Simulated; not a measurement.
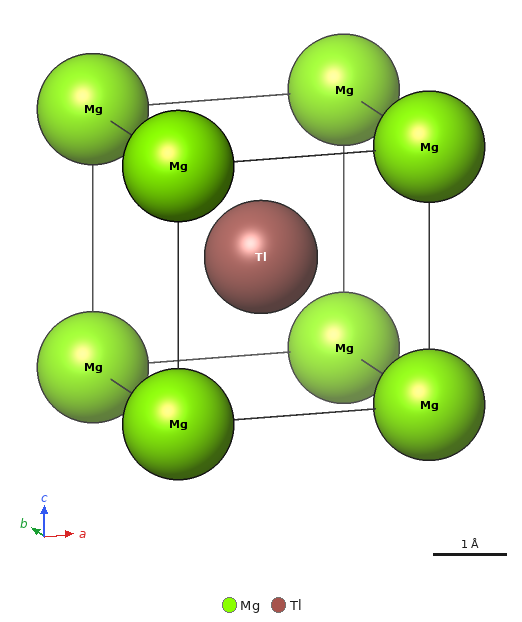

**Figure 1.** The structure (spheres-only view of the cell of the calculation, seen slightly off an axis). An atom can appear more than once, as a periodic image.

Single-point calculation of MgTl

The run: single-point calculation of MgTl (2 atoms in the cell). Method and program: DFT PBE, scalar-relativistic, plane waves, PAW, no spin polarisation.

The structure derives from an entry of the Crystallography Open Database. It belongs to a series of runs on one base structure; here: bands on a fine mesh, Fermi surface.

### The input
```yaml
crystal:
  lattice:
    - [3.6350006843, 0.0, 0.0]
    - [0.0, 3.6350006843, 0.0]
    - [0.0, 0.0, 3.6350006843]
  atoms:
    - { symbol: Mg, position: [0.0, 0.0, 0.0] }
    - { symbol: Tl, position: [0.5, 0.5, 0.5] }
basis:
  ecutwfc: 420
  ecutrho_ratio: 4
kpoints:
  mp_grid: { grid: [10, 10, 10] }
hamiltonian:
  xc: pbe
scf:
  occupations: { method: gaussian, width: 0.05 }
output:
  forces: true
  stress: true
  eigenvalues: true
  eigenstates:
    nscf_kmesh: { grid: [16, 16, 16] }
    de_dk: true
    e_range: [-2.5, 2.5]
  write_density: true
  write_potential: true
  elf: true
  volumetric_format: npy
```

Command:
```bash
dft run input.yaml --threads 4 --pin off --max-ram 9216MiB --backend cpu --events-out ev --progress --plain --runs-dir out
```

### What the program printed
```
Engine: dft, aarch64-unknown-linux-gnu
Pseudopotentials: kind: paw
Pseudopotential: Mg, paw, valence charge 10, recommended cutoff 420 eV (normal), Mg.paw
Pseudopotential: Tl, paw, valence charge 13, recommended cutoff 420 eV (normal), Tl.paw
Functional definition: PBE
  parameter kappa = 0.804
  parameter beta = 0.06672455060314922
  exchange = pbe_x(kappa = kappa, mu = beta*pi^2/3)
  correlation = pbe_c(beta = beta)
Crystal: 2 atoms, lattice volume = 48.030 Å³
Basis set: ecut = 420 eV, 925 PW (Γ), exchange–correlation on 50×50×50 points (8 copies of the dense FFT grid, shifted against one another)
Bands: 16, of which v1, the nominal top of the filled ones, is band 12 counted from 1 (11 counted from 0)
Symmetry: 48 space group operations
Space group: Pm-3m (ITA 221), of the structure as read, at distance tolerance 3.6e-5 Å
k-points: 56 of 1000
Non-local potential: Mg, projectors of the file, l = 0: 3, l = 1: 2, l = 2: 1
Non-local potential: Tl, projectors of the file, l = 0: 2, l = 1: 2, l = 2: 2, l = 3: 1
PAW form: soft (Blöchl's): semilocal exchange-correlation on the pseudo side does not see the compensation charge
PAW one-centre angular grid: Mg, 110 points (default); XC on 64 Gauss nodes
PAW one-centre angular grid: Tl, 590 points (default); XC on 64 Gauss nodes
Initial density: superposition of atomic densities (neutral atoms: chi_scale 0, normalization atom), corrected by the library's trained network
Initial wavefunctions: pseudopotential atomic-orbital guess
Functional: x = pbe(κ = 0.804, μ = 0.2195149727645171), c = pbe(β = 0.06672455060314922)
SCF iter   1: F=—  HF=-13368.025553 eV  |F-HF|=—  |Δ(HF+E_count)|=         —  Δρ=1.82e-3  dr2=4.11e-3  ethr=1.77e-3  ⟨swp⟩=6.1  Hψ=4562  notcnv=0
preconditioner: auto → none  [metal: Δε(μ)=0.041 eV  Ē_g=13.662 eV  σ=0.050 eV  W_gap=0.43  n_scr=6 (ndim 8)  ℏωp=20.8 eV  f_vac=0.000  D(μ)=1.22/eV (n_scr^D=6)  sad-step TF]
SCF iter   2: F=—  HF=-13368.023859 eV  |F-HF|=—  |Δ(HF+E_count)|=   1.69e-3  Δρ=1.09e-3  dr2=1.51e-3  ethr=1.79e-5  ⟨swp⟩=1.7  Hψ=1427  notcnv=0
SCF iter   3: F=—  HF=-13368.023339 eV  |F-HF|=—  |Δ(HF+E_count)|=   5.19e-4  Δρ=4.16e-4  dr2=1.43e-4  ethr=6.55e-6  ⟨swp⟩=2.0  Hψ=1062  notcnv=0
SCF iter   4: F=—  HF=-13368.023274 eV  |F-HF|=—  |Δ(HF+E_count)|=   6.49e-5  Δρ=1.49e-4  dr2=1.07e-5  ethr=6.22e-7  ⟨swp⟩=2.2  Hψ=1337  notcnv=0
SCF iter   5: F=—  HF=-13368.023296 eV  |F-HF|=—  |Δ(HF+E_count)|=   2.20e-5  Δρ=4.79e-5  dr2=1.70e-6  ethr=4.64e-8  ⟨swp⟩=1.8  Hψ=1054  notcnv=0
SCF iter   6: F=—  HF=-13368.023292 eV  |F-HF|=—  |Δ(HF+E_count)|=   3.96e-6  Δρ=1.74e-5  dr2=8.68e-8  ethr=7.39e-9  ⟨swp⟩=2.0  Hψ=1272  notcnv=0
SCF iter   7: F=—  HF=-13368.023292 eV  |F-HF|=—  |Δ(HF+E_count)|=   1.50e-8  Δρ=1.51e-6  dr2=1.19e-9  ethr=3.78e-10  ⟨swp⟩=2.3  Hψ=1354  notcnv=0
SCF iter   8: F=—  HF=-13368.023292 eV  |F-HF|=—  |Δ(HF+E_count)|=  2.33e-10  Δρ=2.31e-7  dr2=2.28e-11  ethr=5.19e-12  ⟨swp⟩=2.2  Hψ=1064  notcnv=0
SCF iter   9: F=-13368.023292 eV  HF=-13368.023292 eV  |F-HF|=3.64e-12  |Δ(HF+E_count)|=    0.00e0  Δρ=7.28e-9  dr2=1.51e-14  ethr=1.00e-12  ⟨swp⟩=6.6  Hψ=3830  notcnv=0
SCF 1 converged in 9 iterations: F = -13368.023292 eV  dr2 = 1.51e-14
  greatest PAW one-centre occupation: 1.000 electrons in one spin orbital (limit 2), on the Mg atom at site 0 (counted from 0), in its partial waves of l = 0
NSCF: frozen V_eff on 165 k-points
SCF converged after 9 iterations
Free energy (F): -13368.023292 eV
Harris-Foulkes:  -13368.023292 eV  (|F-HF|=3.64e-12)
Internal energy: -13368.021886 eV  (E = F + TS)
E sigma→0 (E₀):  -13368.022589 eV
Entropy (-TS):   -0.001406 eV (-0.703 meV/atom)
Fermi energy:    9.306231 eV
--- Per-component energies (eV) ---
  E_band       = -335.170332
  E_kinetic    = 409.898750
  E_local      = -2421.547813  (includes V_loc(G=0)·N_el)
  E_nonlocal   = 412.245887
  E_hartree    = 873.273394
  E_xc         = -259.741466
  E_vxc        = -179.790080  (∫ρ·V_xc dr)
  E_paw        = -10457.438614  (= ΣΔE_a)
  E_vpaw       = -302.523898  (= ΣTr[D̂ρ^β])
  E_aug_tail   = 0.000032  (compensation charges beyond the density's cutoff)
  E_ewald      = -1924.712057
  E_smearing   = -0.001406  (= −TS)
  E_closure    = 0.000000  (closes the sum)
  Σ components = -13368.023292   (vs F -13368.023292, Δ=0.00e0)
--- Forces (eV/Å), atoms counted from 1 ---
  atom   1  Mg     0.00000000     0.00000000     0.00000000
  atom   2  Tl     0.00000000     0.00000000     0.00000000
  max |Σ_I F_I| component: 1.81e-28 eV/Å
--- Stress (GPa, compression-positive) ---
        1.691838      -0.000000       0.000000
        0.000000       1.691838       0.000000
        0.000000       0.000000       1.691838
  P = ⅓ Tr σ = 1.6918 GPa (16.918 kbar)
--- Band table (eV; the first three rows and the last of 56) ---
  k-point 0: bands = ["-67.3495", "-34.1026", "-34.1026", "-34.1026", "-2.4817", "-2.4817", "-2.1313", "-2.1313", "-2.1313", "-0.2623", "11.7522", "11.7522", "11.7522", "12.7356", "14.5672", "14.5672"]
  k-point 1: bands = ["-67.3495", "-34.1029", "-34.1026", "-34.1026", "-2.4785", "-2.4539", "-2.1438", "-2.1438", "-2.1300", "-0.1453", "10.2611", "11.8851", "11.8851", "13.3427", "14.6194", "15.7171"]
  k-point 2: bands = ["-67.3494", "-34.1038", "-34.1025", "-34.1025", "-2.4700", "-2.3840", "-2.1764", "-2.1764", "-2.1265", "0.2080", "8.3385", "12.2718", "12.2718", "13.7459", "14.7704", "18.0324"]
  k-point 55: bands = ["-67.3491", "-34.1055", "-34.1055", "-34.1055", "-2.4344", "-2.4344", "-2.4344", "-1.9317", "-1.9317", "5.6943", "9.0571", "9.0571", "9.0571", "11.3718", "11.3718", "11.3718"]
--- Fermi surface from the table of eigenstates, both spin states counted (twice the sheets' area in a run without spin) ---
  How far the three rows differ hints at the mesh's error and does not bound it.
  reading                E - E_F (eV)   area (Å⁻²)  resistivity times mean free path along x, y, z (Ω·m²), under one mean free path over the surface
  by tetrahedra                0.0427       32.682  9.3543e-16  9.3543e-16  9.3543e-16
  by the states' slopes  not read: the table lacks a row of a band that the level cuts (widen output.eigenstates.e_range, raise output.eigenstates.top_band)
  on every second point        0.0610       27.421  1.1149e-15  1.1149e-15  1.1149e-15
```

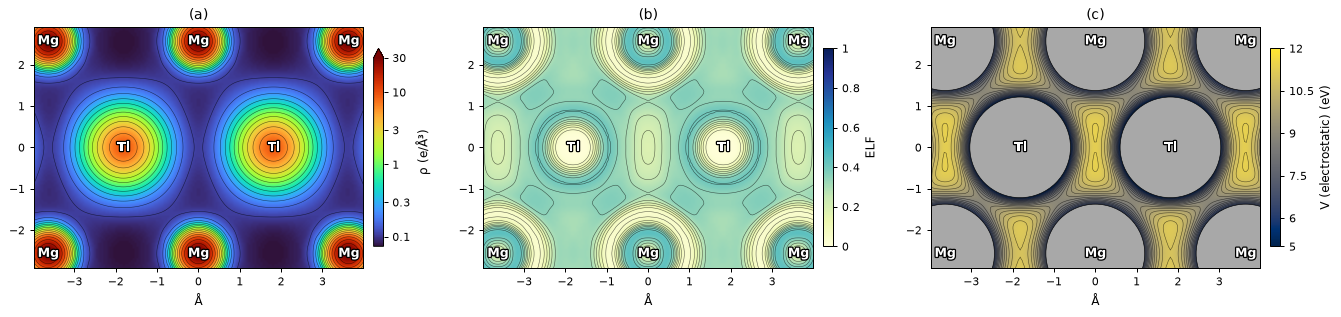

**Figure 2.** (a) valence electron density; (b) electron localisation function; (c) electrostatic potential (local pseudopotential plus Hartree) felt by an electron on the (011̄) plane of the conventional cell. Grey discs, where drawn, cover atomic cores. Mg–Tl (3.15 Å): ρ at the midpoint is about 0.14 e/Å³, with its minimum of 0.1 e/Å³ about 1.2 Å from Mg; the ELF is about 0.35 at the midpoint (nearly free electrons, as in a simple metal). Away from the nuclei the density in this plane falls to 0.07 e/Å³ at its lowest. Outside the cores the potential energy rises away from the atoms and is highest about 1.8 Å from the nearest atoms; outside the discs it spans about 6 eV, and its zero is arbitrary. Core electrons are frozen (PAW), so the fields are smoothed inside the atomic spheres.

### Key numbers

- outcome: converged
- space group (tolerance 0.01 Å): Pm-3m (221)
- electrons treated: 23
- free energy: −13368.0233 eV
- Fermi energy: 9.306 eV
- gap on the k-point mesh: none (metallic)
- pressure: 1.69 GPa
- largest force (length of the vector): under 0.001 eV/Å
- hardware: 4 threads of Arm Neoverse V1, 24 GiB of memory available, shared host
- wall time: 2.1 s (CPU time 7.4 s)
- peak memory: 0.34 GiB

### Notes

Spin–orbit coupling is left out, which matters for Tl.
